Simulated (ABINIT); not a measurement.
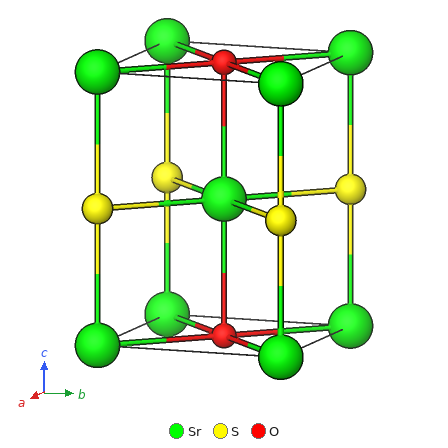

System: Sr₂SO, space group P4/mmm (No. 123). The picture shows the conventional cell.

Input file:
```
# Datasets: one volume each
ndtset 7
getwfk -1
scalecart1 3*0.9795861087
scalecart2 3*0.9864848297
scalecart3 3*0.9932883884
scalecart4 3*1.0000000000
scalecart5 3*1.0066227096
scalecart6 3*1.0131594038
scalecart7 3*1.0196128224

# Pseudopotentials
pp_dirpath "./"
pseudos "Sr.GGA_PBE-JTH.xml, S.GGA_PBE-JTH.xml, O.GGA_PBE-JTH.xml"

# Structure
acell 3*1.0 Angstrom
rprim
     4.0432370000     0.0000000000     0.0000000000
     0.0000000000     4.0432370000     0.0000000000
     0.0000000000     0.0000000000     5.7180000000
ntypat 3
znucl 38 16 8
natom 4
typat 1 1 2 3
xred
     0.5000000000     0.5000000000     0.5000000000
     0.0000000000     0.0000000000     0.0000000000
     0.0000000000     0.0000000000     0.5000000000
     0.5000000000     0.5000000000     0.0000000000

# Plane-wave basis
ecut 23.0
pawecutdg 45.0
pawxcdev 0

# k points
kptopt 1
ngkpt 7 7 5
nshiftk 1
shiftk 0.0 0.0 0.0

# Exchange and correlation
ixc 11

# Bands and occupations
nband 20
occopt 3
tsmear 0.05 eV

# SCF cycle
nstep 100
tolvrs 1.0e-9

# Output
iomode 3
prtwf 1
prtden 0
prteig 0
prtebands 0
```

Launched with:
```bash
abinit run.abi > log 2>&1
```

How it was computed, with ABINIT 10.8.3: plane-wave DFT, no spin polarisation; energies at scaled volumes of the given cell, shape and fractions fixed, counted from the fit's minimum, third-order Birch-Murnaghan fit. Level: PBE.

- k mesh: 7×7×5
- occupations: Fermi–Dirac
- smearing width: 0.05 eV
- potentials: JTH PAW PBE v2.0
- wave cutoff: 625.9 eV
- program settings: ecut fine grid 1224.51 eV

What does the calculation give for the energy and pressure against volume? The volume takes the values 21.97, 22.43, 22.90, 23.37, 23.84, 24.30, 24.77 Å³/atom.

A third-order Birch–Murnaghan fit gives V0 = 23.27 Å³/atom, B0 = 58.2 GPa and B′ = 4.1. The energy is 14.70 meV/atom at volume 21.97 Å³/atom and 15.75 meV/atom at 24.77 Å³/atom; the lowest computed point is at volume 23.37 Å³/atom (0.07 meV/atom). The pressure falls from 3.71 GPa at volume 21.97 Å³/atom to −3.25 GPa at 24.77 Å³/atom, and changes sign near 23.25 Å³/atom.

| volume (Å³/atom) | energy (meV/atom) | pressure (GPa) |
| --- | --- | --- |
| 21.97 | 14.70 | 3.71 |
| 22.43 | 5.86 | 2.24 |
| 22.90 | 1.11 | 0.90 |
| 23.37 | 0.07 | −0.31 |
| 23.84 | 2.38 | −1.40 |
| 24.30 | 7.70 | −2.38 |
| 24.77 | 15.75 | −3.25 |

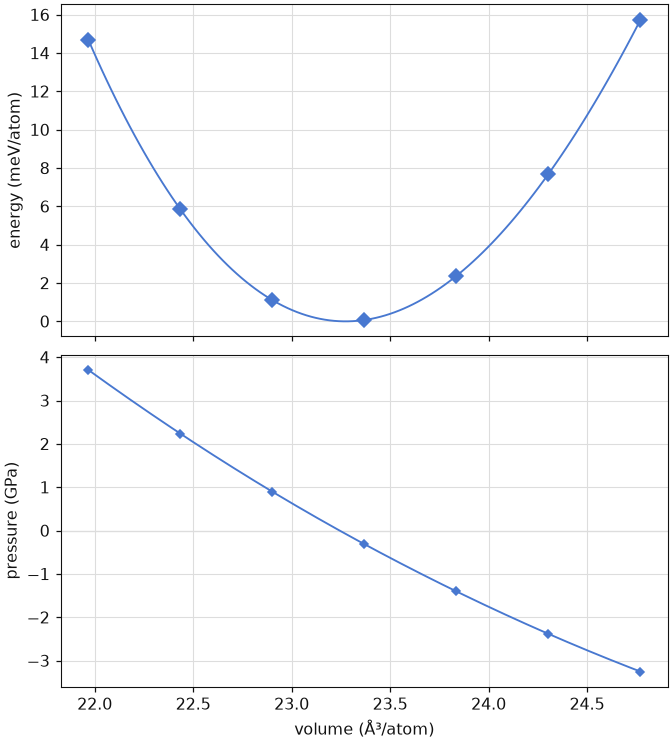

Caveats: pressures at fixed basis lie under the slope of the energies; shape and atomic fractions are frozen while scaling, which makes layered, chain and framework solids too stiff.

Cost: the PBE equation of state behind this (4 atoms in its input) took 8.7 min of wall time on one thread of Arm Neoverse V2. The host was shared with other jobs.
